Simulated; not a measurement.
**Run report: Li$_{2}$Se, single-point calculation**

Li$_{2}$Se (Fm-3m, 3 atoms in the cell), computed with DFT, r2SCAN, PAW with the program's default frozen-core files, scalar-relativistic; levels and slopes on a fine mesh, no spin polarisation.

The structure derives from an entry of the Crystallography Open Database. Figures and captions count atoms from 1; the log counts them from 0 in places.

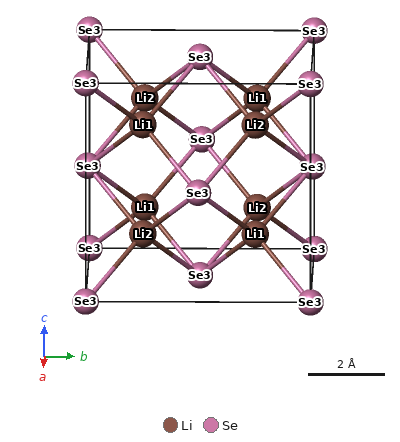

The structure (ball-and-stick view of the cell 4 times as large as that of the calculation, set on its symmetry axes, seen at an oblique angle; atoms are numbered from 1 in the order of the input).

## Results in brief

```json
{"quantity": "outcome", "value": "converged"}
{"quantity": "space group (tolerance 0.01 Å)", "value": "Fm-3m (225)"}
{"quantity": "electrons treated", "value": "22"}
{"quantity": "free energy", "value": "−5892.6823 eV"}
{"quantity": "Fermi energy", "value": "3.192 eV"}
{"quantity": "gap on the k-point mesh", "value": "3.48 eV"}
{"quantity": "pressure", "value": "−0.03 GPa"}
{"quantity": "largest force (length of the vector)", "value": "under 0.001 eV/Å"}
{"quantity": "hardware", "value": "1 thread of Intel Xeon (Granite Rapids), 64 GiB of memory available, shared host"}
{"quantity": "wall time", "value": "6.2 s (CPU time 4.1 s; the host was busy)"}
{"quantity": "peak memory", "value": "0.49 GiB"}
```

## The input
```yaml
crystal:
  lattice:
    - [2.99340644231, 2.99340644231, 0.0]
    - [-2.99340644231, 2.99340644231, 0.0]
    - [0.0, 2.99340644231, 2.99340644231]
  atoms:
    - { symbol: Li, position: [0.25, 0.75, 0.5] }
    - { symbol: Li, position: [0.75, 0.25, 0.5] }
    - { symbol: Se, position: [0.0, 0.0, 0.0] }
kpoints:
  mp_grid: { grid: [8, 8, 8] }
scf:
  occupations: { method: fixed }
hamiltonian:
  xc: r2scan
  pseudopotentials: { kind: paw }
output:
  forces: true
  stress: true
  eigenvalues: true
  eigenstates:
    nscf_kmesh: { grid: [12, 12, 12] }
    de_dk: true
    e_range: [-9, 13.47805391818]
checkpoint:
  write: ck
  write_wavefunctions: false
```

Command:
```bash
dft run input.yaml --threads 1 --pin off --max-ram 3072MiB --backend cpu --events-out ev --progress --plain --runs-dir out
```

## What the program printed
```
Engine: dft, x86_64-unknown-linux-gnu
Pseudopotentials: kind: paw
Pseudopotential: Li, paw, valence charge 3, recommended cutoff 500 eV (meta_gga), Li.paw
Pseudopotential: Se, paw, valence charge 16, recommended cutoff 500 eV (meta_gga), Se.paw
Functional definition: r2SCAN
  parameter k0 = 0.174
  parameter k1 = 0.065
  parameter a1 = 4.9479
  exchange = r2scan_x(k0 = k0, k1 = k1, a1 = a1)
  correlation = r2scan_c
Crystal: 3 atoms, lattice volume = 53.645 Å³
Basis set: ecut = 500 eV, 1363 PW (Γ), exchange–correlation on 128×128×128 points (64 copies of the dense FFT grid, shifted against one another)
Bands: 15, of which v1, the nominal top of the filled ones, is band 11 counted from 1 (10 counted from 0)
Symmetry: 48 space group operations
Space group: Fm-3m (ITA 225), of the structure as read, at distance tolerance 3.8e-5 Å
k-points: 29 of 512
Non-local potential: Li, projectors of the file, l = 0: 3, l = 1: 2, l = 2: 1
Non-local potential: Se, projectors of the file, l = 0: 2, l = 1: 2, l = 2: 3, l = 3: 1
PAW form: soft (Blöchl's): semilocal exchange-correlation on the pseudo side does not see the compensation charge
PAW frozen core: Se, regenerated for the run's functional (the file was generated under x = pbe(κ = 0.804, μ = 0.2195149727645171), c = pbe(β = 0.06672455060314922))
PAW one-centre angular grid: Li, 302 points (default); XC on 327 of its mesh's 2665 points in the sphere
PAW one-centre angular grid: Se, 590 points (default); XC on 160 Gauss nodes
Initial density: superposition of atomic densities (neutral atoms: chi_scale 0, normalization atom), corrected by the library's trained network
Initial wavefunctions: pseudopotential atomic-orbital guess
Functional: x = r2scan, c = r2scan; τ floored in thin density (d = 2e-4 eV/Å³)
SCF iter   1: F=—  HF=-5892.624941 eV  |F-HF|=—  |Δ(HF+E_count)|=         —  Δρ=3.70e-3  dr2=1.11e-2  dr2_τ=7.53e-3  ethr=1.77e-3  ⟨swp⟩=4.0  Hψ=1869  notcnv=0  defer=20
preconditioner: auto → none  [insulator: Δε(μ)=3.518 eV  Ē_g=11.293 eV  n_scr=14 (ndim 8)  ℏωp=14.3 eV  f_vac=0.044  ε∞_Penn≈2.6]
SCF iter   2: F=—  HF=-5892.681760 eV  |F-HF|=—  |Δ(HF+E_count)|=   5.68e-2  Δρ=1.56e-3  dr2=8.09e-4  dr2_τ=1.07e-4  ethr=5.03e-5  ⟨swp⟩=2.9  Hψ=1094  notcnv=0  defer=52
SCF iter   3: F=—  HF=-5892.682178 eV  |F-HF|=—  |Δ(HF+E_count)|=   4.18e-4  Δρ=6.86e-4  dr2=1.88e-4  dr2_τ=5.55e-6  ethr=3.68e-6  ⟨swp⟩=2.0  Hψ=808  notcnv=0  defer=52
SCF iter   4: F=—  HF=-5892.682260 eV  |F-HF|=—  |Δ(HF+E_count)|=   8.16e-5  Δρ=5.63e-5  dr2=1.72e-6  dr2_τ=7.50e-8  ethr=8.57e-7  ⟨swp⟩=2.0  Hψ=604  notcnv=0  defer=52
SCF iter   5: F=—  HF=-5892.682260 eV  |F-HF|=—  |Δ(HF+E_count)|=   4.60e-7  Δρ=9.27e-6  dr2=3.99e-8  dr2_τ=1.89e-9  ethr=7.83e-9  ⟨swp⟩=2.0  Hψ=546  notcnv=0
SCF iter   6: F=—  HF=-5892.682260 eV  |F-HF|=—  |Δ(HF+E_count)|=   4.37e-8  Δρ=3.55e-6  dr2=3.62e-9  dr2_τ=2.66e-10  ethr=1.81e-10  ⟨swp⟩=2.0  Hψ=754  notcnv=0
SCF iter   7: F=—  HF=-5892.682260 eV  |F-HF|=—  |Δ(HF+E_count)|=   8.54e-9  Δρ=3.23e-7  dr2=4.26e-11  dr2_τ=2.60e-12  ethr=1.64e-11  ⟨swp⟩=2.0  Hψ=754  notcnv=0
SCF iter   8: F=-5892.682260 eV  HF=-5892.682260 eV  |F-HF|=1.82e-12  |Δ(HF+E_count)|=  3.46e-11  Δρ=7.76e-8  dr2=2.52e-12  dr2_τ=9.98e-14  ethr=1.00e-12  ⟨swp⟩=6.8  Hψ=2219  notcnv=0
SCF 1 converged in 8 iterations: F = -5892.682260 eV  dr2 = 2.52e-12
  greatest PAW one-centre occupation: 1.000 electrons in one spin orbital (limit 2), on the Se atom at site 2 (counted from 0), in its partial waves of l = 2
```

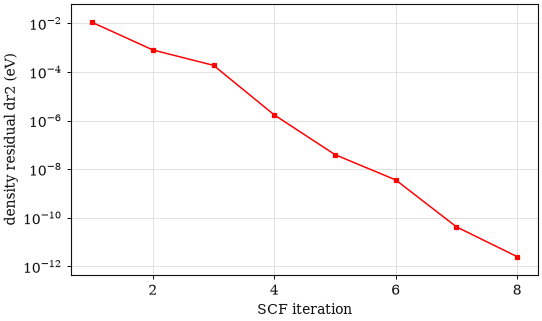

Convergence of the self-consistent field: density residual dr2 against the SCF iteration. The residual falls at every step.

```
NSCF: frozen V_eff on 72 k-points
SCF converged after 8 iterations
Free energy (F): -5892.682260 eV
Harris-Foulkes:  -5892.682260 eV  (|F-HF|=1.82e-12)
Internal energy: -5892.682260 eV  (E = F + TS)
E sigma→0 (E₀):  -5892.682260 eV
Fermi energy:    3.192179 eV
--- Per-component energies (eV) ---
  E_band       = -607.635412
  E_kinetic    = 164.900255
  E_local      = -3013.871000  (includes V_loc(G=0)·N_el)
  E_nonlocal   = -662.662221
  E_hartree    = 1429.518023
  E_xc         = -120.975139
  E_vxc        = -137.935971  (∫ρ·V_xc dr)
  E_paw        = -1968.282996  (= ΣΔE_a)
  E_vpaw       = 175.826937  (= ΣTr[D̂ρ^β])
  E_aug_tail   = -0.000421  (compensation charges beyond the density's cutoff)
  E_vtau       = 7.070976  (kinetic-family band-sum trace: ∫τ·v_τ [+ j·A + Jᵃ·Aᵃ] dr)
  E_ewald      = -1719.543990
  E_core_change = -1.764770  (= ΣΔE_core)
  E_smearing   = -0.000000  (= −TS)
  E_closure    = -0.000000  (closes the sum)
  Σ components = -5892.682260   (vs F -5892.682260, Δ=0.00e0)
--- Forces (eV/Å), atoms counted from 1 ---
  atom   1  Li     0.00000000     0.00000000    -0.00000000
  atom   2  Li     0.00000000     0.00000000     0.00000000
  atom   3  Se    -0.00000000    -0.00000000     0.00000000
  max |Σ_I F_I| component: 1.85e-17 eV/Å
--- Stress (GPa, compression-positive) ---
       -0.028137      -0.000000      -0.000000
       -0.000000      -0.028137      -0.000000
       -0.000000       0.000000      -0.028137
  P = ⅓ Tr σ = -0.0281 GPa (-0.281 kbar)
--- Band table (eV; the first three rows and the last of 29) ---
  k-point 0: bands = ["-43.0579", "-43.0579", "-43.0579", "-43.0530", "-43.0530", "-42.8317", "-42.8078", "-8.6203", "3.1922", "3.1922", "3.1922", "7.2891", "9.5340", "9.5340", "9.5340"]
  k-point 1: bands = ["-43.0588", "-43.0579", "-43.0579", "-43.0530", "-43.0530", "-42.8305", "-42.8080", "-8.5504", "2.6528", "2.9166", "2.9166", "7.9255", "9.6091", "10.0627", "10.0627"]
  k-point 2: bands = ["-43.0609", "-43.0578", "-43.0578", "-43.0530", "-43.0529", "-42.8274", "-42.8084", "-8.3742", "1.7555", "2.3648", "2.3648", "8.0365", "9.7913", "11.3633", "11.3633"]
  k-point 28: bands = ["-43.0609", "-43.0609", "-43.0577", "-43.0530", "-43.0529", "-42.8160", "-42.8160", "-8.0970", "1.2663", "1.2663", "1.4437", "8.8328", "10.3972", "12.0180", "12.0180"]
--- Fermi surface from the table of eigenstates not read: on its mesh, or on one of the eight of every second point, the electrons fill whole bands (an insulator's do; a metal wants a denser output.eigenstates.nscf_kmesh) ---
```

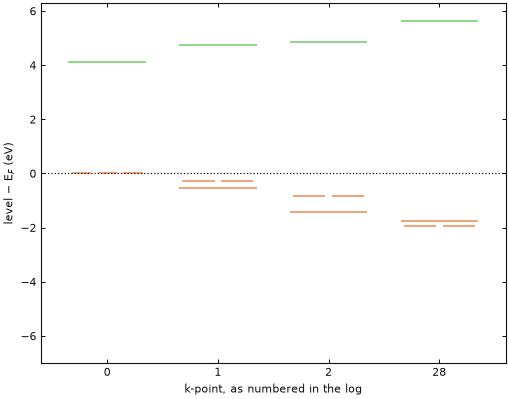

Kohn–Sham levels near the Fermi level (dotted) at the few k-points that the log prints; levels within 0.02 eV of each other stand side by side. Among these points the highest filled and lowest empty levels are 4.10 eV apart; the gap on the full mesh, 3.48 eV, has an edge at a point that isn't printed.
